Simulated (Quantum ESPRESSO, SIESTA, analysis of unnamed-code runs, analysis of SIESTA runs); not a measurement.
# In_Ca in CaF2 (Fm-3m): how far do the levels depend on the k-points? (SIESTA), part 3 of 3

Question: at which Fermi levels does In_Ca in CaF2 (Fm-3m) change its charge, and how much of the answer depends on the k-points? The model is a cell of 81 host atoms with 1 Ca taken out and 1 In put in.

SIESTA 5.4.2; SIESTA numerical-orbital DFT, PBEsol, DZP basis, PseudoDojo 0.4.1 potentials converted to PSML; charged supercells in a uniform background, point-charge correction with alignment at far sites.

So far. Step 2 (Band edges): The gap at this level is 6.52 eV. Step 3 (Relaxing each charge state): Against the host's sites the lattice moves most at charge +1 (0.16 Å); the smallest move among the states is 0.04 Å.

## 4. Corrections and levels

A charged cell interacts with its images and the background. The point-charge term, screened by the static dielectric constant, takes that out, and the potential far from the defect is aligned with the host's.

By state, in eV; the first energy still holds the atoms taken out or put in:

```csv
charge,moment (μB),"energy over the host, electrons at the valence top",point-charge term,potential shift at far sites,its spread,correction
0,1,-747.678,0.000,-,-,0.000
+1,0,-752.192,0.247,0.067,0.025,0.314
```

Potentials at atomic sites for charge +1, some of the atoms; distances and the model charge refer to the site on which the defect was built:

```
atom  distance from that site (Å)  potential less the host's (eV)  point-charge model (eV)
 F45                        2.229                          -0.455                   -0.322
Ca37                        3.903                           0.006                   -0.014
Ca79                        3.913                           0.013                   -0.013
 F39                        4.538                           0.072                    0.035
 F24                        4.540                           0.082                    0.035
 F50                        4.544                           0.077                    0.035
Ca67                        5.507                           0.134                    0.083
 F68                        6.003                           0.100                    0.069
Ca55                        6.747                           0.177                    0.083
 F29                        7.152                           0.184                    0.102
```

Over the charge states the far sites scatter by a standard deviation of up to 0.02 eV about the model once its mean shift is taken off, which is the uncertainty of the alignment.

So at this level: (+1/0) at 4.20 eV (4.51 without the correction), in a gap of 6.52 eV.

## 5. SIESTA, PBEsol, DZP, 2×2×2

The k-points change from one point at (¼, ¼, ¼) to 2×2×2 shifted by half a step on the same structures. A defect state disperses through its periodic images, and a carrier in a host band fills it differently at other k-points; both move the energies of the states that hold these electrons.

File defect.fdf:

```
SystemName                      Ca26InF54
SystemLabel                     defect
NumberOfSpecies                 3
NumberOfAtoms                   81
%block ChemicalSpeciesLabel
  1   20 Ca
  2    9 F
  3   49 In
%endblock ChemicalSpeciesLabel
LatticeConstant                 1.0 Ang
%block LatticeVectors
     0.000474000     8.266131000     8.266131000
     8.266131000     0.000474000     8.266131000
     8.266131000     8.266131000     0.000474000
%endblock LatticeVectors
AtomicCoordinatesFormat         Fractional
%block AtomicCoordinatesAndAtomicSpecies
     0.000377113    -0.000302445    -0.000454641  1
     0.250220671     0.250232648     0.249587086  2
[... 11 atom lines left out ...]
     0.255039936     0.589367504     0.587524940  2
[... 2 atom lines left out ...]
     0.255373580     0.589183706     0.900505842  2
[... 9 atom lines left out ...]
     0.099367590     0.745588211     0.743992573  2
[... 17 atom lines left out ...]
     0.411456413     0.433150272     0.743655898  2
[... 6 atom lines left out ...]
     0.333916585     0.667351785     0.665591852  3
[... 1 atom line left out ...]
     0.411364510     0.745877786     0.743838021  2
[... 26 atom lines left out ...]
     0.750117835     0.749896679     0.750042463  2
%endblock AtomicCoordinatesAndAtomicSpecies
%block kgrid.MonkhorstPack
    2   0   0  0.50
    0   2   0  0.50
    0   0   2  0.50
%endblock kgrid.MonkhorstPack
XC.Functional                   GGA
XC.Authors                      PBEsol
PAO.BasisSize                   DZP
PAO.EnergyShift                 0.005 Ry
Mesh.Cutoff                     300 Ry
NetCharge                       1.0
OccupationFunction              FD
ElectronicTemperature           0.01 eV
MaxSCFIterations                150
SCF.MustConverge                true
SCF.Mixer.Method                Pulay
SCF.Mixer.Weight                0.2
SCF.Mixer.History               10
SCF.DM.Tolerance                1.0e-4
SCF.H.Tolerance                 1.0e-3 eV
WriteForces                     true
Charge.Mulliken                 end
SaveRho                         true
SaveElectrostaticPotential      true
Charge.Hirshfeld                end
Charge.Voronoi                  end
```

Run with:

```console
OMP_NUM_THREADS=1 siesta defect.fdf > defect.out
```

Log:

```text
Version         : 5.4.2

                           ***********************
                           *  WELCOME TO SIESTA  *
                           ***********************

[...]
reinit: Reading from file defect.fdf

reinit: -----------------------------------------------------------------------
reinit: System Name: Ca26InF54
reinit: -----------------------------------------------------------------------
reinit: System Label: defect
reinit: -----------------------------------------------------------------------

initatom: Reading input for the pseudopotentials and atomic orbitals ----------
Species number:   1 Atomic number:   20 Label: Ca
Species number:   2 Atomic number:    9 Label: F
Species number:   3 Atomic number:   49 Label: In

[... pseudopotential checks and orbital generation ...]

prinput: Basis input

PAO.BasisType split

%block ChemicalSpeciesLabel
    1   20 Ca                      # Species index, atomic number, species label
    2    9 F                       # Species index, atomic number, species label
    3   49 In                      # Species index, atomic number, species label
%endblock ChemicalSpeciesLabel

%block PAO.Basis                 # Define Basis set
# WARNING: This information might be incomplete!
Ca                    4                    # Species label, number of l-shells
 n=3   0   1                         # n, l, Nzeta
   3.400
   1.000
 n=4   0   2                         # n, l, Nzeta
   9.113      6.702
   1.000      1.000
 n=3   1   1                         # n, l, Nzeta
   3.897
[...]
F                     2                    # Species label, number of l-shells
[...]
3.462      2.100
[...]
3   -0.004739    0.003425    0.011447
[...]
80   -0.005472    0.001154    0.000401
    81    0.003814   -0.002683    0.005948
   Tot   -0.009339   -0.005164    0.019208
   Max    0.024459
   Res    0.006767    sqrt( Sum f_i^2 / 3N )
   Max    0.024459    constrained
[...]
Stress tensor Voigt[x,y,z,yz,xz,xy] (kbar):        0.80        0.88        0.88       -0.15       -0.14       -0.09
(Free)E + p*V (eV/cell)   -65363.2734
Target enthalpy (eV/cell)   -65362.6707
[...]
siesta: Final energy (eV):
siesta:  Band Struct. =  -13715.608283
siesta:       Kinetic =   34327.977216
siesta:       Hartree =   16899.403014
siesta:         Exch. =  -12775.285447
siesta:         Corr. =    -930.464079
siesta:   Exch.-corr. =  -13705.749526
siesta:  Ion-electron =  -67528.451118
siesta:       Ion-ion =  -35355.850248
siesta:         Total =  -65362.670663
siesta:         Fermi =      -9.376080
[...]
siesta: Stress tensor (static) (eV/Ang**3):
siesta:     0.000501   -0.000054   -0.000089
siesta:    -0.000054    0.000551   -0.000095
siesta:    -0.000089   -0.000095    0.000549
[...]
siesta: Cell volume =       1129.534472 Ang**3
[...]
siesta: Pressure (static):
siesta:                Solid            Molecule  Units
siesta:          -0.00000581         -0.00000310  Ry/Bohr**3
siesta:          -0.00053358         -0.00028496  eV/Ang**3
siesta:          -0.85488628         -0.45655122  kBar
[...]
mulliken: Qtot =      650.000

Mulliken Atomic Populations:
Atom #   charge [q] valence [e]  Species
     1     1.288313    8.711687  Ca
     2    -0.647658    7.647658  F
     3    -0.643647    7.643647  F
     4     1.288958    8.711042  Ca
     5    -0.647909    7.647909  F
[...]
7     1.355848    8.644152  Ca
[...]
52     0.553860   12.446140  In
[...]
76     1.356650    8.643350  Ca
[...]
79     1.355707    8.644293  Ca
    80    -0.642861    7.642861  F
    81    -0.647636    7.647636  F
 Total     1.000000

[...]
Job completed
```

On the kept structures the largest force at this level is 0.04 eV/Å, so they are close to rest here too.

By state, in eV; the first energy still holds the atoms taken out or put in:

```
charge  moment (μB)  energy over the host, electrons at the valence top  point-charge term  potential shift at far sites  its spread  correction
     0            1                                            -747.689              0.000                             -           -       0.000
    +1            0                                            -752.211              0.247                         0.067       0.024       0.314
```

Against the first level the gap goes from 6.52 to 6.52 eV, and the level that moves most, (+1/0), from 4.20 to 4.21 eV. Both gaps come from the dense mesh of the unit cell, so this step does not test the gap.

## 6. Side by side

Gap and levels in eV, each above its own valence top:

```csv
level of method,gap,(+1/0),runs
"SIESTA, PBEsol, DZP, k = ¼",6.52,4.20,relaxations
"SIESTA, PBEsol, DZP, 2×2×2",6.52,4.21,single points
```

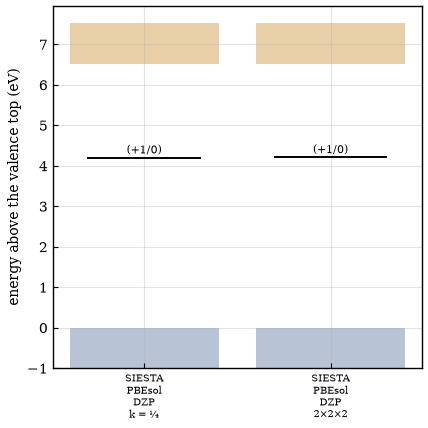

Transition levels between the valence band (below) and the conduction band (above), by level of method.

## 7. Summary of results

| Property | Result |
| --- | --- |
| gap of the host (SIESTA, PBEsol) | 6.52 eV |
| largest shift of a level that keeps clear of the band edges, SIESTA, PBEsol, DZP, 2×2×2 | 0.01 eV |
| level (plus 1/0), SIESTA, PBEsol, DZP, k = ¼ | 4.20 eV above the valence top |
| level (plus 1/0), SIESTA, PBEsol, DZP, 2×2×2 | 4.21 eV above the valence top |

What this shows: At the level trusted most (SIESTA, PBEsol, DZP, 2×2×2) the charge changes at 4.21 eV (+1/0) above the valence top, in a gap of 6.52 eV. Going to PBEsol, DZP, 2×2×2 moves the levels that keep clear of the band edges by at most 0.01 eV. Formation energies are not given at the first level: a reference phase is missing there, or was set aside because this basis describes it badly (a cell off by over 15 % in volume, or a metal left under stress). Only the charges 0 and +1 were placed; others may be stable too. SIESTA's default basis gives Ca no d functions, which their compounds' conduction bands and lattices need. What this leaves open: PBEsol makes the gap too small and tends to spread out bound carriers; spin–orbit coupling, which can matter with heavy atoms, is left out.

[Logs are printed without paths, hosts, clocks, repeated set-up lines and the standing remarks that a program may print on its own settings, such as how far it seeks lower states.]

[Hosts, paths, dates, database ids (printed as entryN), source tags and the programs' standing remarks are cut or masked in the printed files.]

[For some hosts the program warned that the k-mesh of the response run may be too coarse for force constants and the static dielectric constant; such warnings are not shown here.]

[Charge tables in the logs are Mulliken or Hirshfeld populations, whose sizes and signs can differ; where basis functions stand at a vacancy, SIESTA counts their charge against the missing atom's valence.]

[In relaxation paths of CP2K, step 0 can be the structure after the first move, since the trajectory file begins there, and the last row can be the final structure solved once more.]

[This study's Quantum ESPRESSO runs used version 7.5.]
